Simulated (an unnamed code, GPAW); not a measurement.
# ESR parameters of KFeS2O8 (Yavapaiite)

Wanted: g and the zero-field splitting of KFeS2O8 (Yavapaiite).

Calculated with the unnamed code; DFT, PBE+U, plane-wave PAW, PAW set soft_1, collinear spin, scalar-relativistic.

## Step 1: The starting structure

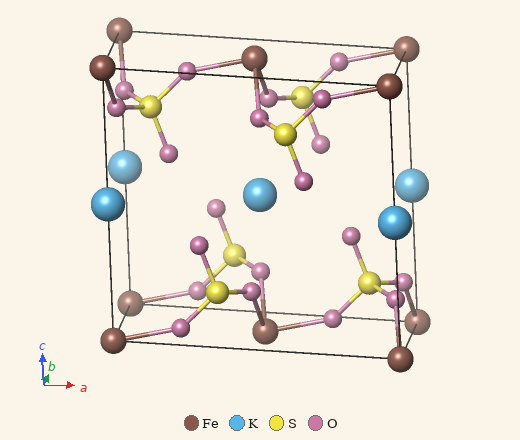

The starting structure, seen slightly off an axis (iron brown, potassium blue, sulfur yellow, oxygen pink). This picture shows the conventional cell, with its axes. Some periodic images of atoms are drawn too.

The structure is an entry of the Crystallography Open Database.

The primitive cell that is run holds one Fe ion, whose images are parallel to it.

## Step 2: The main run

One collinear run gives the spin density; a second pass then couples the two spin channels by spin-orbit coupling for several directions of the moment, which gives orbital moments and direction energies. U = 4 eV on Fe (orthogonalised atomic projectors) is meant to offset the tendency of semilocal functionals to spread the spin.

Input file input.yaml:

```yaml
crystal:
  lattice:
    - [4.076, -2.5765, 0.0]
    - [4.076, 2.5765, 0.0]
    - [-0.6728291036, 0.0, 7.8482118981]
  atoms:
    - { symbol: Fe, position: [0.0, 0.0, 0.0], spin: 5.0 }
    - { symbol: K, position: [0.0, 0.0, 0.5] }
    - { symbol: S, position: [0.6299, 0.6299, 0.798] }
    - { symbol: S, position: [0.3701, 0.3701, 0.202] }
    - { symbol: O, position: [0.7066, 0.2416, 0.1807] }
    - { symbol: O, position: [0.7584, 0.2934, 0.8193] }
    - { symbol: O, position: [0.2934, 0.7584, 0.8193] }
    - { symbol: O, position: [0.2416, 0.7066, 0.1807] }
    - { symbol: O, position: [0.6872, 0.6872, 0.6298] }
    - { symbol: O, position: [0.3128, 0.3128, 0.3702] }
    - { symbol: O, position: [0.7629, 0.7629, 0.9374] }
    - { symbol: O, position: [0.2371, 0.2371, 0.0626] }
magnetization:
  spin_polarized: true
kpoints:
  mp_grid: { grid: [4, 4, 2] }
scf:
  lower_state_search: "off"
  occupations: { method: fermi_dirac, width: 0.01 }
hamiltonian:
  xc: pbe
  hubbard:
    sites: [{ species: Fe, l: d, u_eff: 4 }]
    projectors: ortho-atomic
  pseudopotentials: { kind: paw, paw: { folder: soft_1 } }
output:
  forces: true
  eigenstates:
    nscf_kmesh: { grid: [4, 4, 2] }
    top_band: c66
    magnetocrystalline_anisotropy:
      directions:
# [... lines on directions and stored grids left out ...]
```

Launch:

```bash
dft run input.yaml --threads 4 --pin off --max-ram 9216MiB --backend cpu --events-out ev --progress --plain --runs-dir out
```

Numbers of over 12 decimals in the logs are rounded to 6 here.

The program printed:

```text
Engine: dft, x86_64-unknown-linux-gnu
Pseudopotentials: kind: paw
Pseudopotential: Fe, paw, valence charge 16, recommended cutoff 420 eV (normal), soft_1/Fe.paw
Pseudopotential: K, paw, valence charge 9, recommended cutoff 420 eV (normal), soft_1/K.paw
Pseudopotential: S, paw, valence charge 6, recommended cutoff 420 eV (normal), soft_1/S.paw
Pseudopotential: O, paw, valence charge 6, recommended cutoff 420 eV (normal), soft_1/O.paw
Functional definition: PBE
  parameter kappa = 0.804
  parameter beta = 0.066725
  exchange = pbe_x(kappa = kappa, mu = beta*pi^2/3)
  correlation = pbe_c(beta = beta)
Crystal: 12 atoms, lattice volume = 164.841 Å³
Basis set: ecut = 420 eV, 3209 PW (Γ), exchange–correlation on 72×72×108 points (8 copies of the dense FFT grid, shifted against one another)
Bands: 57, of which v1, the nominal top of the filled ones, is band 43 counted from 1 (42 counted from 0)
Symmetry: 4 space group operations
Space group: C2/m (ITA 12), of the structure as read, at distance tolerance 5.5e-5 Å
Magnetic group: BNS 12.58 (UNI 65), of the structure as read, at distance tolerance 5.5e-5 Å
k-points: 14 of 32
Non-local potential: Fe, projectors of the file, l = 0: 3, l = 1: 2, l = 2: 3, l = 3: 1
Non-local potential: K, projectors of the file, l = 0: 3, l = 1: 2, l = 2: 2
Non-local potential: S, projectors of the file, l = 0: 2, l = 1: 2, l = 2: 1
Non-local potential: O, projectors of the file, l = 0: 2, l = 1: 2, l = 2: 1
PAW form: soft (Blöchl's): semilocal exchange-correlation on the pseudo side does not see the compensation charge
PAW one-centre angular grid: Fe, 590 points (default); XC on 64 Gauss nodes
PAW one-centre angular grid: K, 110 points (default); XC on 64 Gauss nodes
PAW one-centre angular grid: S, 110 points (default); XC on 64 Gauss nodes
PAW one-centre angular grid: O, 110 points (default); XC on 64 Gauss nodes
Initial density: superposition of atomic densities (chi_scale 0.1, normalization cell, long waves kept (reshape's long-wave potential 0.26 eV rms))
Starting moments: Σ|m| = 5 μB on 1 of 12 sites
Initial wavefunctions: pseudopotential atomic-orbital guess
Functional: x = pbe(κ = 0.804, μ = 0.219515), c = pbe(β = 0.066725)
SCF iter   1: F=—  HF=-12371.637651 eV  |F-HF|=—  |Δ(HF+E_count)|=         —  Δρ=2.36e-1 (↑5.45e-2 ↓2.36e-1)  dr2=1.45e2  dr2_m=1.78e1  M=2.147 μB ∫|m|=2.167 μB  β_m=0.30  ethr=3.10e-3  ⟨swp⟩=8.6  Hψ=8268  notcnv=0  defer=20
preconditioner: auto → Kerker (q_TF=auto, 2.443 Å⁻¹)  [metal: Δε(μ)=0.012 eV  Ē_g=15.608 eV  σ=0.010 eV  W_gap=0.28  n_scr=38 (ndim 8)  ℏωp=25.0 eV  f_vac=0.120  D(μ)=7.61/eV (n_scr^D=68)]
spin=Collinear: Kerker preconditioning applied to the charge; magnetization (m = ρ↑ − ρ↓) channel mixes plain (no charge-response kernel on spin).
SCF iter   2: F=—  HF=-12364.470008 eV  |F-HF|=—  |Δ(HF+E_count)|=    7.17e0  Δρ=7.81e-2 (↑5.58e-2 ↓7.81e-2)  dr2=2.33e1  dr2_m=9.51e-1  M=5.000 μB ∫|m|=5.000 μB  β_m=1.00  ethr=3.10e-3  ⟨swp⟩=3.9  Hψ=3941  notcnv=0  defer=182
preconditioner: auto → Resta (q_TF=auto, 2.443 Å⁻¹)  ε∞=3.5  [insulator: Δε(μ)=2.491 eV  Ē_g=15.977 eV  σ=0.010 eV  W_gap=1.00  n_scr=38 (ndim 8)  ℏωp=25.0 eV  f_vac=0.124  D(μ)=0.00/eV (n_scr^D=0)  ε∞_Penn≈3.5]
spin=Collinear: Resta preconditioning applied to the charge; magnetization (m = ρ↑ − ρ↓) channel mixes plain (no charge-response kernel on spin).
SCF iter   3: F=—  HF=-12359.296393 eV  |F-HF|=—  |Δ(HF+E_count)|=    5.17e0  Δρ=3.36e-2 (↑3.22e-2 ↓3.36e-2)  dr2=7.33e0  dr2_m=1.30e-2  M=5.000 μB ∫|m|=5.006 μB  β_m=1.00  ethr=3.10e-3  ⟨swp⟩=3.3  Hψ=3495  notcnv=0  defer=235
SCF iter   4: F=—  HF=-12358.221693 eV  |F-HF|=—  |Δ(HF+E_count)|=    1.07e0  Δρ=2.47e-2 (↑1.23e-2 ↓2.47e-2)  dr2=1.65e0  dr2_m=1.42e-1  M=5.000 μB ∫|m|=5.007 μB  β_m=0.30  ethr=3.10e-3  ⟨swp⟩=3.5  Hψ=3783  notcnv=0  defer=255
SCF iter   5: F=—  HF=-12358.269692 eV  |F-HF|=—  |Δ(HF+E_count)|=   4.80e-2  Δρ=1.62e-2 (↑9.99e-3 ↓1.62e-2)  dr2=1.15e0  dr2_m=1.74e-2  M=5.000 μB ∫|m|=5.014 μB  β_m=1.00  ethr=1.94e-3  ⟨swp⟩=3.5  Hψ=3082  notcnv=0  defer=252
SCF iter   6: F=—  HF=-12358.199190 eV  |F-HF|=—  |Δ(HF+E_count)|=   7.05e-2  Δρ=8.62e-3 (↑8.44e-3 ↓8.62e-3)  dr2=5.30e-1  dr2_m=5.81e-4  M=5.000 μB ∫|m|=5.013 μB  β_m=0.30  ethr=1.35e-3  ⟨swp⟩=2.3  Hψ=2240  notcnv=0  defer=247
SCF iter   7: F=—  HF=-12358.153147 eV  |F-HF|=—  |Δ(HF+E_count)|=   4.60e-2  Δρ=3.05e-3 (↑3.05e-3 ↓2.51e-3)  dr2=1.55e-2  dr2_m=8.12e-3  M=5.000 μB ∫|m|=5.011 μB  β_m=0.30  ethr=6.24e-4  ⟨swp⟩=3.0  Hψ=2703  notcnv=0  defer=247
SCF iter   8: F=—  HF=-12358.184995 eV  |F-HF|=—  |Δ(HF+E_count)|=   3.18e-2  Δρ=3.78e-3 (↑1.65e-3 ↓3.78e-3)  dr2=1.26e-2  dr2_m=9.24e-3  M=5.000 μB ∫|m|=5.013 μB  β_m=0.30  ethr=1.82e-5  ⟨swp⟩=3.6  Hψ=3450  notcnv=0  defer=245
SCF iter   9: F=—  HF=-12358.201494 eV  |F-HF|=—  |Δ(HF+E_count)|=   1.65e-2  Δρ=2.18e-3 (↑1.14e-3 ↓2.18e-3)  dr2=3.32e-3  dr2_m=3.74e-3  M=5.000 μB ∫|m|=5.014 μB  β_m=1.00  ethr=1.48e-5  ⟨swp⟩=2.8  Hψ=2480  notcnv=0  defer=245
SCF iter  10: F=—  HF=-12358.213043 eV  |F-HF|=—  |Δ(HF+E_count)|=   1.15e-2  Δρ=4.54e-4 (↑4.48e-4 ↓4.54e-4)  dr2=1.37e-3  dr2_m=8.33e-5  M=5.000 μB ∫|m|=5.017 μB  β_m=1.00  ethr=3.91e-6  ⟨swp⟩=2.6  Hψ=2769  notcnv=0  defer=245
[...]
SCF iter  13: F=—  HF=-12358.218012 eV  |F-HF|=—  |Δ(HF+E_count)|=   1.01e-3  Δρ=8.42e-5 (↑3.98e-5 ↓8.42e-5)  dr2=1.88e-5  dr2_m=1.44e-6  M=5.000 μB ∫|m|=5.018 μB  β_m=0.30  ethr=4.60e-8  ⟨swp⟩=2.4  Hψ=2641  notcnv=0  defer=245
Mixer restart at iter 13: flushing history
spin-set hold released at iteration 13 (site moments contracting): the magnetisation degrees of freedom join the quasi-Newton model from the next iteration; the mixer history was flushed
SCF iter  14: F=—  HF=-12358.218565 eV  |F-HF|=—  |Δ(HF+E_count)|=   5.53e-4  Δρ=9.50e-5 (↑3.08e-5 ↓9.50e-5)  dr2=1.57e-5  dr2_m=2.69e-6  M=5.000 μB ∫|m|=5.018 μB  β_m=0.65  ethr=2.22e-8  ⟨swp⟩=2.0  Hψ=2309  notcnv=0  defer=245
SCF iter  15: F=—  HF=-12358.219222 eV  |F-HF|=—  |Δ(HF+E_count)|=   6.57e-4  Δρ=7.10e-5 (↑2.37e-5 ↓7.10e-5)  dr2=4.49e-6  dr2_m=1.84e-6  M=5.000 μB ∫|m|=5.018 μB  β_m=0.82  ethr=1.85e-8  ⟨swp⟩=2.9  Hψ=2930  notcnv=0  defer=245
SCF iter  16: F=—  HF=-12358.219229 eV  |F-HF|=—  |Δ(HF+E_count)|=   7.23e-6  Δρ=4.92e-5 (↑2.48e-5 ↓4.92e-5)  dr2=7.12e-6  dr2_m=4.20e-7  M=5.000 μB ∫|m|=5.018 μB  β_m=0.75  ethr=5.28e-9  ⟨swp⟩=2.8  Hψ=2843  notcnv=0  defer=245
SCF iter  17: F=—  HF=-12358.219229 eV  |F-HF|=—  |Δ(HF+E_count)|=   3.22e-7  Δρ=2.56e-5 (↑6.31e-6 ↓2.56e-5)  dr2=1.37e-6  dr2_m=1.71e-7  M=5.000 μB ∫|m|=5.018 μB  β_m=0.74  ethr=5.28e-9  ⟨swp⟩=2.1  Hψ=2527  notcnv=0  defer=245
SCF iter  18: F=—  HF=-12358.219229 eV  |F-HF|=—  |Δ(HF+E_count)|=   5.33e-8  Δρ=6.88e-6 (↑4.04e-6 ↓6.88e-6)  dr2=1.30e-7  dr2_m=9.38e-9  M=5.000 μB ∫|m|=5.018 μB  β_m=0.70  ethr=1.61e-9  ⟨swp⟩=2.1  Hψ=1993  notcnv=0  defer=245
iter 19 met the thresholds in force, and the SCF goes on: an eigenvalue changes by 0.27 meV, over its tolerance of 0.07 meV (output.eigenvalues, Limitations)
SCF iter  19: F=-12358.219229 eV  HF=-12358.219229 eV  |F-HF|=3.87e-9  |Δ(HF+E_count)|=   1.27e-8  Δρ=1.49e-6 (↑8.40e-7 ↓1.49e-6)  dr2=6.46e-9  dr2_m=4.63e-10  M=5.000 μB ∫|m|=5.018 μB  β_m=0.66  ethr=1.18e-10  ⟨swp⟩=20.2  Hψ=13692  notcnv=0
SCF iter  20: F=-12358.219229 eV  HF=-12358.219229 eV  |F-HF|=1.93e-10  |Δ(HF+E_count)|=  5.02e-10  Δρ=4.47e-7 (↑2.65e-7 ↓4.47e-7)  dr2=5.40e-10  dr2_m=6.37e-11  M=5.000 μB ∫|m|=5.018 μB  ethr=7.60e-12  ⟨swp⟩=6.6  Hψ=9194  notcnv=0
SCF 1 converged in 20 iterations: F = -12358.219229 eV  dr2 = 5.40e-10
  greatest PAW one-centre occupation: 1.001 electrons in one spin orbital (limit 2), on the Fe atom at site 0 (counted from 0), in its partial waves of l = 1
NSCF: frozen V_eff on 14 k-points
Magnetocrystalline anisotropy: 0 of 14 k-points coupled
Magnetocrystalline anisotropy: 14 of 14 k-points coupled
SCF converged after 20 iterations
an eigenvalue changed by more than its tolerance at an iteration that met the thresholds in force, so the SCF went on 1 time: the last check found none over its tolerance
Magnetization: 5.0000 μB (45.0000 up, 40.0000 down)
Absolute magnetization: 5.0181 μB (∫|ρ↑−ρ↓|, with the PAW one-centre terms)
Spin contamination: 0.0036 ħ² per cell (⟨S²⟩ above its minimum at these occupations)
Per-site moments (μB) at R_I (Å): [(3.938572, 0.805822), (0.000854553, 1.166215), (0.00788529, 0.594817), (0.00788529, 0.594817), (0.072652, 0.612754), (0.072652, 0.612754), (0.072652, 0.612754), (0.072652, 0.612754), (0.022575, 0.594817), (0.022575, 0.594817), (0.072004, 0.608751), (0.072004, 0.608751)]
Free energy (F): -12358.219229 eV
Harris-Foulkes:  -12358.219229 eV  (|F-HF|=1.93e-10)
Internal energy: -12358.219229 eV  (E = F + TS)
E sigma→0 (E₀):  -12358.219229 eV
Fermi energy:    4.491968 eV
[...]
--- Forces (eV/Å), atoms counted from 1 ---
  atom   1  Fe     0.00000000     0.00000000    -0.00000000
  atom   2  K      0.00000000     0.00000000     0.00000000
  atom   3  S      0.11249230    -0.00000000     0.16067622
  atom   4  S     -0.11249230     0.00000000    -0.16067622
  atom   5  O      0.54842920    -0.63231816     0.21693003
  atom   6  O     -0.54842920    -0.63231816    -0.21693003
  atom   7  O     -0.54842920     0.63231816    -0.21693003
  atom   8  O      0.54842920     0.63231816     0.21693003
  atom   9  O      0.49568167     0.00000000    -1.08781748
  atom  10  O     -0.49568167    -0.00000000     1.08781748
  atom  11  O      0.21533619    -0.00000000     0.52881416
  atom  12  O     -0.21533619     0.00000000    -0.52881416
  max |Σ_I F_I| component: 1.67e-16 eV/Å
--- Band table (eV; the first three rows and the last of 28) ---
[...]
Occupation matrices written to <dir>
```

Run time: 41 s. Hardware: 4 threads of Intel Xeon at 2.60GHz (Ice Lake), shared host; peak memory 0.93 GiB.

The cell carries 5.00 μB, S = 5/2 on each ion. Fe (atom 1) has 6 O at 1.95 to 2.01 Å round it and 3.94 μB in its sphere.

From the anisotropy table, summed over the spheres:

```
direction  energy (meV)  orbital moment (μB)  on atom 1 (μB)
  [1 0 0]        0.0000               0.0196          0.0177
  [0 1 0]        0.0462               0.0171          0.0149
  [0 0 1]       -0.0492               0.0202          0.0182
  [1 1 0]        0.0224               0.0183          0.0163
  [1 0 1]       -0.0788               0.0212          0.0185
  [0 1 1]       -0.0005               0.0186          0.0165
  [1 1 1]       -0.0379               0.0198          0.0173
```

With g(n) = 2.0023 + L(n)/S, L and S summed over the cell's ions (S = 5/2), fitted to a symmetric tensor and averaged over the point group, the principal values are:

```
     g  axis x  axis y  axis z
2.0092    0.00    1.00    0.00
2.0097    0.78    0.00   -0.62
2.0108    0.62    0.00    0.78
```

The direction energies per ion, fitted to a tensor and divided by S(S − 1/2), give D = -0.202 cm⁻¹ (-6.05 GHz), E = -266 MHz.

(Part 1 of 2 ends here.)

[Logs are printed without paths, hosts, clocks, repeated set-up lines and the standing remarks that a program may print on its own settings, such as how far it seeks lower states.]

[Hosts, paths, dates, database ids (printed as entryN), source tags and the programs' standing remarks are cut or masked in the printed files.]
